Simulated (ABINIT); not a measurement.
# The band structure of TlBr

TlBr (space group Pm3̄m, No. 221), with a = 3.980 Å. These bands were computed with PBE in ABINIT (a plane-wave cutoff of 925 eV). Dots are the computed points. Zero is the top of the valence band.

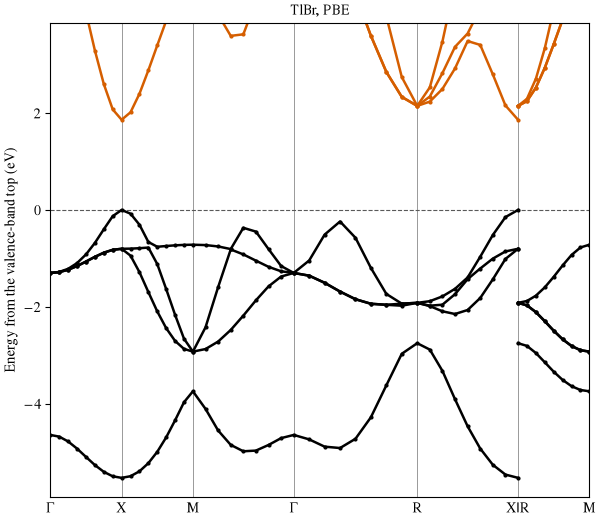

## Read from the plot

1. Where on the path does the valence band peak?
2. Where does the lowest empty state lie?
3. Is the gap on this path direct, and how large is it?

## Answers

1. At X.
2. At X.
3. Direct, 1.86 eV.

PBE as a rule gives too small a gap, so the measured one is probably larger. No spin–orbit coupling is included, which for Tl changes the bands noticeably.

Wall times in the study that this comes from, which may hold more runs than are used here (ABINIT, PBE, TlBr, 2 atoms, cutoff 34 Ha), all on 8 MPI ranks of Intel Xeon 6975P-C (Granite Rapids), shared host:

| run | k-mesh | wall time |
| --- | --- | --- |
| SCF | 6×6×6 | 8.2 s |
| bands | – | 9.3 s |

Each time is that of one step. Some steps read the files of earlier runs, which need not all be listed here.
